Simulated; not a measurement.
## Molecular dynamics of GaAsH4

System: GaAsH4.
Method: RKS BLYP/def2-SVP.

The geometry comes from this level: PBE0-D4/def2-TZVP. Figures and captions count atoms from 1; the log counts them from 0 in places.

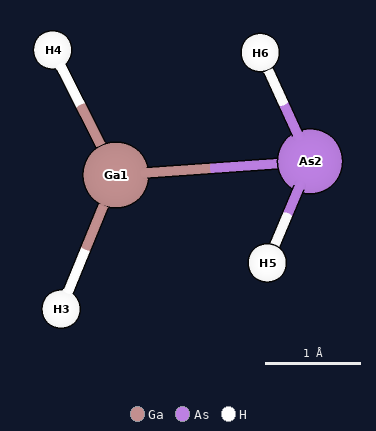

*The structure as given in the input (ball-and-stick view, seen at a tilt; atoms are numbered from 1 in the order of the input). Sticks mark near contacts.*

Bond lengths as drawn: As–Ga 2.41 Å, As–H 1.52 Å and Ga–H 1.57 Å.

**Summary**

```json
{"quantity": "outcome", "value": "finished"}
{"quantity": "mean temperature over the second half", "value": "477 K"}
{"quantity": "trajectory", "value": "30 steps, 60 fs"}
{"quantity": "ensemble", "value": "nvt_nose_hoover"}
{"quantity": "temperature in the input", "value": "1000 K"}
{"quantity": "time step", "value": "2 fs"}
{"quantity": "potential energy (last step)", "value": "−113272.4709 eV"}
{"quantity": "SCF solution under orbital rotations (last step)", "value": "stable"}
{"quantity": "largest force (length of the vector) (last step)", "value": "1.727 eV/Å"}
{"quantity": "dipole moment (last step)", "value": "1.48 D"}
{"quantity": "hardware", "value": "2 threads of AMD EPYC, 23 GiB of memory available, shared host"}
{"quantity": "wall time", "value": "25 s (CPU time 47 s)"}
{"quantity": "peak memory", "value": "0.14 GiB"}
```

**Notes**

So short a trajectory is not equilibrated. The temperature stays far from the 1000 K of the thermostat over the second half: the run isn't equilibrated.

**The input**
```yaml
crystal:
  periodic: [false, false, false]
  atoms:
    - {symbol: Ga, position_ang: [-0.387838, -0.930890, -0.200429]}
    - {symbol: As, position_ang: [0.673720, 1.216317, -0.490666]}
    - {symbol: H, position_ang: [0.495710, -2.191731, 0.106259]}
    - {symbol: H, position_ang: [-1.934801, -1.061997, -0.433058]}
    - {symbol: H, position_ang: [1.563546, 1.026114, 0.727561]}
    - {symbol: H, position_ang: [-0.410326, 1.942197, 0.290333]}
basis:
  gaussian: {orbitals: def2-SVP}
hamiltonian: {xc: {name: BLYP}}
md: {timestep: 2 fs, n_steps: 30, ensemble: nvt_nose_hoover, temperature: 1000, initial_velocities: maxwell_boltzmann, seed: 153}
```

Run as:
```bash
dft run in.yaml --threads 2 --pin off --events-out ev --progress --plain --max-ram 4352MiB
```

**Log**
```
Functional definition: BLYP
  name "BLYP"
  cite "Becke, Phys. Rev. A 38, 3098 (1988) doi:10.1103/PhysRevA.38.3098"
  cite "Lee, Yang & Parr, Phys. Rev. B 37, 785 (1988) doi:10.1103/PhysRevB.37.785"
  parameter beta = 0.0042
  parameter a = 0.04918
  parameter b = 0.132
  parameter c = 0.2533
  parameter d = 0.349
  exchange = b88_x(beta = beta)
  correlation = lyp_c(a = a, b = b, c = c, d = d)
950 factors; their error is unknown
mean field evaluation 1: about -113270.9110 eV, gradient 3.6e1 eV
mean field evaluation 2: about -113270.2638 eV, gradient 4.6e1 eV
mean field evaluation 4: about -113272.8602 eV, gradient 1.4e0 eV
mean field evaluation 8: about -113272.8078 eV, gradient 2.1e-2 eV
mean field -113272.80783518 eV, -4162.6989088762 hartree, gradient 2.9e-5 eV, S^2 0.000000; 0 other end points of the search recorded, 0 dependent functions left out
the calculation of the forces begins
reference -113272.80814919 eV, -4162.6989204156 hartree; 34, 34 occupied and 50, 50 virtual orbitals, 950 factors
md step     0: t =     0.00 fs  T =  1000.0 K  F+E_penalty+E_count = -113272.80783518 eV  E_kin = 0.517040 eV  conserved = -113272.29079519 eV  (23 SCF iters)
these checks for a lower state are left out or cut short: starts, cluster_reference, orbital_swaps, neighbouring_geometries, increment
950 factors; their error is unknown
mean field evaluation 16: about -113272.7559 eV, gradient 5.2e-2 eV
mean field -113272.69714313 eV, -4162.6948410183 hartree, gradient 8.7e-5 eV, S^2 0.000000; 0 other end points of the search recorded, 0 dependent functions left out
the calculation of the forces begins
reference -113272.69745433 eV, -4162.6948524546 hartree; 34, 34 occupied and 50, 50 virtual orbitals, 950 factors
md step     1: t =     2.00 fs  T =   811.8 K  F+E_penalty+E_count = -113272.69714313 eV  E_kin = 0.419738 eV  conserved = -113272.27741330 eV  (24 SCF iters)
[... from here on the SCF iterations and repeated set-up lines of each step are left out, up to the last step ...]
md step     2: t =     4.00 fs  T =   635.9 K  F+E_penalty+E_count = -113272.59834891 eV  E_kin = 0.328767 eV  conserved = -113272.26964982 eV  (23 SCF iters)
md step     3: t =     6.00 fs  T =   635.1 K  F+E_penalty+E_count = -113272.61171080 eV  E_kin = 0.328347 eV  conserved = -113272.28357754 eV  (23 SCF iters)
md step     4: t =     8.00 fs  T =   550.8 K  F+E_penalty+E_count = -113272.56647740 eV  E_kin = 0.284763 eV  conserved = -113272.28215383 eV  (23 SCF iters)
md step     5: t =    10.00 fs  T =   355.7 K  F+E_penalty+E_count = -113272.45768896 eV  E_kin = 0.183904 eV  conserved = -113272.27448065 eV  (23 SCF iters)
md step     6: t =    12.00 fs  T =   241.7 K  F+E_penalty+E_count = -113272.39389639 eV  E_kin = 0.124984 eV  conserved = -113272.26985489 eV  (23 SCF iters)
md step     7: t =    14.00 fs  T =   343.0 K  F+E_penalty+E_count = -113272.44728758 eV  E_kin = 0.177359 eV  conserved = -113272.27120917 eV  (23 SCF iters)
md step     8: t =    16.00 fs  T =   599.2 K  F+E_penalty+E_count = -113272.58994672 eV  E_kin = 0.309798 eV  conserved = -113272.28210176 eV  (23 SCF iters)
md step     9: t =    18.00 fs  T =   735.2 K  F+E_penalty+E_count = -113272.66564508 eV  E_kin = 0.380111 eV  conserved = -113272.28854980 eV  (23 SCF iters)
md step    10: t =    20.00 fs  T =   649.4 K  F+E_penalty+E_count = -113272.60471286 eV  E_kin = 0.335780 eV  conserved = -113272.27313551 eV  (23 SCF iters)
md step    11: t =    22.00 fs  T =   663.5 K  F+E_penalty+E_count = -113272.60900814 eV  E_kin = 0.343068 eV  conserved = -113272.27136688 eV  (23 SCF iters)
md step    12: t =    24.00 fs  T =   813.6 K  F+E_penalty+E_count = -113272.70143026 eV  E_kin = 0.420684 eV  conserved = -113272.28765468 eV  (23 SCF iters)
md step    13: t =    26.00 fs  T =   757.5 K  F+E_penalty+E_count = -113272.66864938 eV  E_kin = 0.391647 eV  conserved = -113272.28556107 eV  (26 SCF iters)
md step    14: t =    28.00 fs  T =   491.0 K  F+E_penalty+E_count = -113272.51850502 eV  E_kin = 0.253843 eV  conserved = -113272.27460309 eV  (24 SCF iters)
md step    15: t =    30.00 fs  T =   293.6 K  F+E_penalty+E_count = -113272.40907733 eV  E_kin = 0.151814 eV  conserved = -113272.26815638 eV  (23 SCF iters)
md step    16: t =    32.00 fs  T =   338.4 K  F+E_penalty+E_count = -113272.43601889 eV  E_kin = 0.174965 eV  conserved = -113272.27281312 eV  (23 SCF iters)
md step    17: t =    34.00 fs  T =   504.8 K  F+E_penalty+E_count = -113272.53099985 eV  E_kin = 0.260986 eV  conserved = -113272.28305269 eV  (24 SCF iters)
md step    18: t =    36.00 fs  T =   528.9 K  F+E_penalty+E_count = -113272.54512672 eV  E_kin = 0.273439 eV  conserved = -113272.28640984 eV  (24 SCF iters)
md step    19: t =    38.00 fs  T =   390.7 K  F+E_penalty+E_count = -113272.45571693 eV  E_kin = 0.201991 eV  conserved = -113272.27004493 eV  (25 SCF iters)
md step    20: t =    40.00 fs  T =   466.0 K  F+E_penalty+E_count = -113272.49131856 eV  E_kin = 0.240924 eV  conserved = -113272.26832111 eV  (23 SCF iters)
md step    21: t =    42.00 fs  T =   758.5 K  F+E_penalty+E_count = -113272.66231784 eV  E_kin = 0.392160 eV  conserved = -113272.29053045 eV  (23 SCF iters)
md step    22: t =    44.00 fs  T =   798.0 K  F+E_penalty+E_count = -113272.67628019 eV  E_kin = 0.412618 eV  conserved = -113272.28725031 eV  (23 SCF iters)
md step    23: t =    46.00 fs  T =   579.9 K  F+E_penalty+E_count = -113272.54696284 eV  E_kin = 0.299844 eV  conserved = -113272.27363952 eV  (23 SCF iters)
md step    24: t =    48.00 fs  T =   426.4 K  F+E_penalty+E_count = -113272.46208729 eV  E_kin = 0.220478 eV  conserved = -113272.27037438 eV  (23 SCF iters)
md step    25: t =    50.00 fs  T =   459.9 K  F+E_penalty+E_count = -113272.48086020 eV  E_kin = 0.237770 eV  conserved = -113272.27395424 eV  (23 SCF iters)
md step    26: t =    52.00 fs  T =   579.7 K  F+E_penalty+E_count = -113272.54773833 eV  E_kin = 0.299739 eV  conserved = -113272.28146331 eV  (24 SCF iters)
md step    27: t =    54.00 fs  T =   565.4 K  F+E_penalty+E_count = -113272.54515292 eV  E_kin = 0.292342 eV  conserved = -113272.28926433 eV  (24 SCF iters)
md step    28: t =    56.00 fs  T =   306.7 K  F+E_penalty+E_count = -113272.39371149 eV  E_kin = 0.158577 eV  conserved = -113272.27396265 eV  (23 SCF iters)
md step    29: t =    58.00 fs  T =   200.1 K  F+E_penalty+E_count = -113272.32605828 eV  E_kin = 0.103453 eV  conserved = -113272.26289785 eV  (23 SCF iters)
these checks for a lower state are left out or cut short: starts, cluster_reference, orbital_swaps, neighbouring_geometries, increment
950 factors; their error is unknown
mean field -113272.47059603 eV, -4162.6865155661 hartree, gradient 7.2e-5 eV, S^2 0.000000; 0 other end points of the search recorded, 0 dependent functions left out
the calculation of the forces begins
reference -113272.47090525 eV, -4162.6865269295 hartree; 34, 34 occupied and 50, 50 virtual orbitals, 950 factors
950 factors; their error is unknown
mean field evaluation 192: about -113272.5268 eV, gradient 1.0e-1 eV
mean field -113272.47059603 eV, -4162.6865155660 hartree, gradient 7.2e-5 eV, S^2 0.000000; 1 other end points of the search recorded, 0 dependent functions left out
the calculation of the forces begins
reference -113272.47090525 eV, -4162.6865269295 hartree; 34, 34 occupied and 50, 50 virtual orbitals, 950 factors
md step    30: t =    60.00 fs  T =   437.5 K  F+E_penalty+E_count = -113272.47059603 eV  E_kin = 0.226181 eV  conserved = -113272.28668016 eV  (25 SCF iters)
```

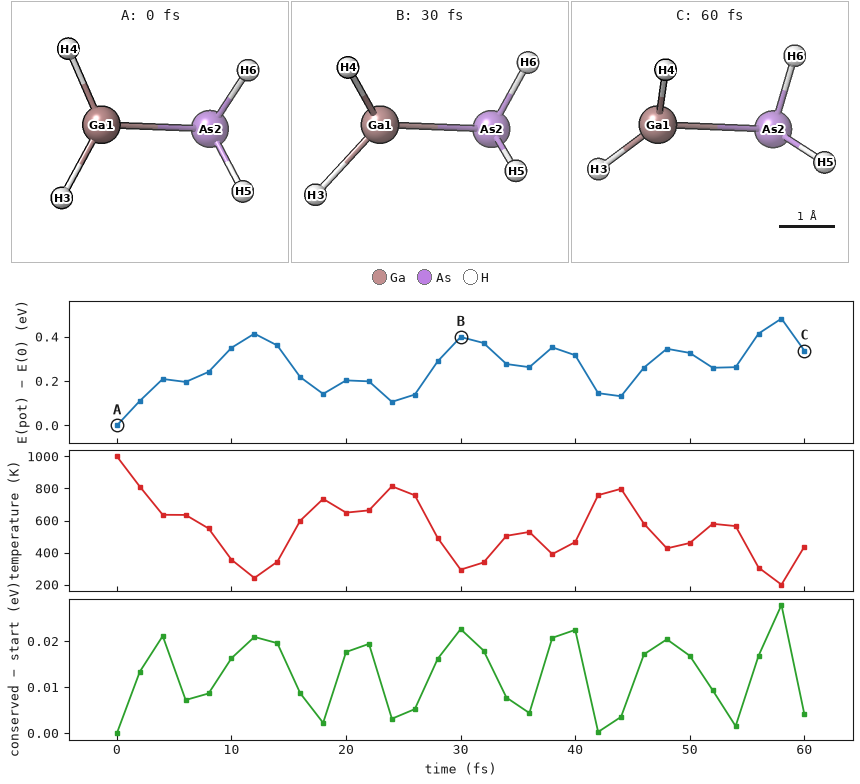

*Frames of the molecular dynamics (ball-and-stick, seen at a tilt) above the curves, on which the letters mark them.*

The trajectory kept here has 31 frames over 60 fs. The temperature starts at 1000 K, ranges from 200 to 1000 K and averages 477 K over the second half. The potential energy ends 0.337 eV above its first value. The conserved quantity stays within 0.028 eV. After an unweighted best fit of the last frame on the first, the root-mean-square displacement is 0.65 Å.

```
Total energy: -113272.47090525 eV, -4162.6865269295 hartree
Atom 0 at    -0.421919    -1.003529    -0.193503 Å, force     0.872857     1.483892    -0.130867 eV/Å
Atom 1 at     0.717241     1.271913    -0.489720 Å, force     0.023457    -0.229927    -0.264911 eV/Å
Atom 2 at     0.429236    -2.059440    -0.882926 Å, force     0.200038    -0.936967    -0.221705 eV/Å
Atom 3 at    -1.809696    -0.857548     0.395168 Å, force    -0.928630    -0.360063     0.376471 eV/Å
Atom 4 at     0.881732     1.613925     0.988363 Å, force     0.199389    -0.175148     0.437348 eV/Å
Atom 5 at    -0.664587     1.909787    -0.358904 Å, force    -0.367111     0.218213    -0.196337 eV/Å
Dipole moment:    -0.130392    -0.264490     0.089159 e Å
```

**Trajectory as extended XYZ (Å, eV, eV/Å), 15 of the 31 frames kept, from step=0 to step=30**
```
6
Properties=species:S:1:pos:R:3:forces:R:3 step=0 time_fs=0.0 energy=-113272.80783 temperature=1000.0
Ga   -0.3878   -0.9309   -0.2004   -0.0799  -0.1339   0.0806
As    0.6737    1.2163   -0.4907    0.2350   0.2404  -0.5554
H     0.4957   -2.1917    0.1063    0.1208  -0.2119   0.0276
H    -1.9348   -1.0620   -0.4331   -0.2358  -0.0467  -0.0515
H     1.5635    1.0261    0.7276    0.2224  -0.0366   0.3030
H    -0.4103    1.9422    0.2903   -0.2624   0.1888   0.1957
6
Properties=species:S:1:pos:R:3:forces:R:3 step=2 time_fs=4.0 energy=-113272.59835 temperature=635.9
Ga   -0.3924   -0.9363   -0.1997    0.7051   0.9921  -0.0997
As    0.6774    1.2189   -0.4914    0.0971   0.3374   0.2373
H     0.6280   -2.0075    0.0222    0.6641  -1.2101   0.2154
H    -1.8711   -0.9449   -0.3347   -1.5171  -0.2881  -0.1197
H     1.5355    0.9332    0.7987   -0.3679   0.2366  -0.2687
H    -0.5363    1.9181    0.2089    0.4187  -0.0679   0.0354
6
Properties=species:S:1:pos:R:3:forces:R:3 step=4 time_fs=8.0 energy=-113272.56648 temperature=550.8
Ga   -0.3957   -0.9399   -0.1991    0.3555   0.0901  -0.0908
As    0.6813    1.2221   -0.4918   -0.1406   0.3293   0.1756
H     0.8355   -1.9831   -0.0338   -0.7462  -0.1765   0.0114
H    -1.9985   -0.8723   -0.2517    0.3138  -0.4901   0.0448
H     1.4575    0.8744    0.8356   -0.3799   0.3025  -0.2196
H    -0.6039    1.8869    0.1354    0.5973  -0.0553   0.0787
6
Properties=species:S:1:pos:R:3:forces:R:3 step=6 time_fs=12.0 energy=-113272.39390 temperature=241.7
Ga   -0.3981   -0.9431   -0.1987    0.1594  -0.2057  -0.0861
As    0.6850    1.2260   -0.4920   -0.0025   0.1169  -0.6560
H     0.9405   -1.9950   -0.0855   -1.3227   0.1874   0.0091
H    -2.0928   -0.8728   -0.1641    1.1553  -0.5389   0.0089
H     1.3259    0.8592    0.8455    0.0504   0.1251   0.4096
H    -0.5888    1.8509    0.0761   -0.0399   0.3152   0.3147
6
Properties=species:S:1:pos:R:3:forces:R:3 step=9 time_fs=18.0 energy=-113272.66565 temperature=735.2
Ga   -0.4009   -0.9486   -0.1986    0.3381   0.5478  -0.1674
As    0.6906    1.2322   -0.4944   -0.1392   0.0681   0.2674
H     0.7578   -1.9826   -0.1572    0.0132  -0.6596   0.0774
H    -1.9457   -1.0190   -0.0319   -0.3063  -0.2902   0.0266
H     1.1425    0.8709    0.9614    0.0836   0.1100  -0.1665
H    -0.5869    1.8901    0.0684    0.0106   0.2240  -0.0376
6
Properties=species:S:1:pos:R:3:forces:R:3 step=11 time_fs=22.0 energy=-113272.60901 temperature=663.5
Ga   -0.4020   -0.9510   -0.1989    0.5257   1.0258  -0.2282
As    0.6941    1.2365   -0.4959   -0.5902   0.1860   1.0765
H     0.5966   -2.0751   -0.1928    0.8255  -1.0705  -0.0033
H    -1.8612   -1.1802    0.0618   -1.3017  -0.1371   0.1731
H     1.0405    0.8972    1.0332    0.1096   0.1246  -0.6294
H    -0.5963    1.9669    0.0697    0.4311  -0.1288  -0.3887
6
Properties=species:S:1:pos:R:3:forces:R:3 step=13 time_fs=26.0 energy=-113272.66865 temperature=757.5
Ga   -0.4021   -0.9517   -0.1996   -0.2158  -0.9738   0.1487
As    0.6965    1.2411   -0.4953   -0.3457   0.0497   0.5100
H     0.5391   -2.3054   -0.2285   -0.1482   0.5726  -0.0555
H    -1.9420   -1.3574    0.1757    0.3579   0.3956  -0.1699
H     0.9569    0.9413    1.0185    0.3198   0.0049  -0.1301
H    -0.5482    2.0286    0.0159    0.0321  -0.0489  -0.3032
6
Properties=species:S:1:pos:R:3:forces:R:3 step=15 time_fs=30.0 energy=-113272.40908 temperature=293.6
Ga   -0.4026   -0.9543   -0.2001   -0.6960  -1.9528   0.3422
As    0.6982    1.2459   -0.4938    0.1915  -0.2330  -0.4432
H     0.4692   -2.4611   -0.2724   -0.3041   1.2924  -0.0543
H    -1.9829   -1.4772    0.2662    0.9388   0.7639  -0.3718
H     0.9210    0.9866    0.9872    0.4052  -0.0727   0.5778
H    -0.4976    2.0856   -0.0829   -0.5354   0.2021  -0.0506
6
Properties=species:S:1:pos:R:3:forces:R:3 step=17 time_fs=34.0 energy=-113272.53100 temperature=504.8
Ga   -0.4045   -0.9610   -0.1998   -0.5362  -1.2643   0.2627
As    0.7003    1.2503   -0.4929   -0.0138  -0.1300   0.0761
H     0.3580   -2.4301   -0.3254    0.2076   0.7882  -0.1167
H    -1.8908   -1.4841    0.3034    0.2842   0.7146  -0.2063
H     0.9428    1.0240    1.0283    0.1208   0.1045  -0.0237
H    -0.5162    2.1656   -0.1926   -0.0626  -0.2129   0.0079
6
Properties=species:S:1:pos:R:3:forces:R:3 step=19 time_fs=38.0 energy=-113272.45572 temperature=390.7
Ga   -0.4076   -0.9703   -0.1990    0.2097   1.0879  -0.0700
As    0.7023    1.2544   -0.4919   -0.1939  -0.0025   0.4267
H     0.2842   -2.2932   -0.3990    1.1773  -0.9697  -0.3756
H    -1.7675   -1.3866    0.3147   -1.3894   0.2195   0.4158
H     0.9838    1.0766    1.0683   -0.1539   0.2062  -0.5401
H    -0.5462    2.2150   -0.3005    0.3502  -0.5414   0.1432
6
Properties=species:S:1:pos:R:3:forces:R:3 step=21 time_fs=42.0 energy=-113272.66232 temperature=758.5
Ga   -0.4103   -0.9778   -0.1983    0.0741   0.5860   0.0204
As    0.7040    1.2585   -0.4901    0.2263  -0.2744  -0.2410
H     0.3715   -2.2750   -0.5261    0.5006  -0.3854  -0.1850
H    -1.8267   -1.2486    0.3795   -0.5802   0.1144   0.1563
H     1.0040    1.1599    1.0357   -0.1680   0.1642  -0.0639
H    -0.5310    2.1883   -0.3868   -0.0527  -0.2048   0.3132
6
Properties=species:S:1:pos:R:3:forces:R:3 step=24 time_fs=48.0 energy=-113272.46209 temperature=426.4
Ga   -0.4145   -0.9875   -0.1970   -0.2042  -0.3676   0.1082
As    0.7078    1.2634   -0.4889    0.4452  -0.3896  -0.7037
H     0.5824   -2.2965   -0.7390   -0.9486   0.8525   0.5085
H    -2.0008   -1.0197    0.4867    1.1625  -0.2506  -0.5769
H     0.9945    1.3297    1.0075   -0.0741   0.0420   0.4123
H    -0.5540    2.1137   -0.4289   -0.3809   0.1133   0.2516
6
Properties=species:S:1:pos:R:3:forces:R:3 step=26 time_fs=52.0 energy=-113272.54774 temperature=579.7
Ga   -0.4178   -0.9948   -0.1959    0.1381   0.4448   0.0223
As    0.7115    1.2657   -0.4899   -0.2610   0.2592   0.3201
H     0.5717   -2.1687   -0.8003   -0.7165   0.2236   0.3919
H    -1.9285   -0.9031    0.4630    0.6255  -0.4727  -0.3515
H     0.9723    1.4536    1.0597   -0.1517  -0.1654  -0.4411
H    -0.6383    2.0813   -0.4066    0.3657  -0.2895   0.0583
6
Properties=species:S:1:pos:R:3:forces:R:3 step=28 time_fs=56.0 energy=-113272.39371 temperature=306.7
Ga   -0.4207   -1.0011   -0.1947    0.8592   1.9125  -0.0228
As    0.7147    1.2685   -0.4902   -0.4260   0.3379   0.5174
H     0.4636   -2.0174   -0.8105    0.6291  -1.4304  -0.4897
H    -1.7763   -0.8540    0.3928   -1.4029  -0.3291   0.5592
H     0.9288    1.5542    1.0540   -0.0272  -0.2898  -0.4525
H    -0.6754    2.0096   -0.3748    0.3677  -0.2012  -0.1116
6
Properties=species:S:1:pos:R:3:forces:R:3 step=30 time_fs=60.0 energy=-113272.47060 temperature=437.5
Ga   -0.4219   -1.0035   -0.1935    0.8729   1.4839  -0.1309
As    0.7172    1.2719   -0.4897    0.0235  -0.2299  -0.2649
H     0.4292   -2.0594   -0.8829    0.2000  -0.9370  -0.2217
H    -1.8097   -0.8575    0.3952   -0.9286  -0.3601   0.3765
H     0.8817    1.6139    0.9884    0.1994  -0.1751   0.4373
H    -0.6646    1.9098   -0.3589   -0.3671   0.2182  -0.1963
```
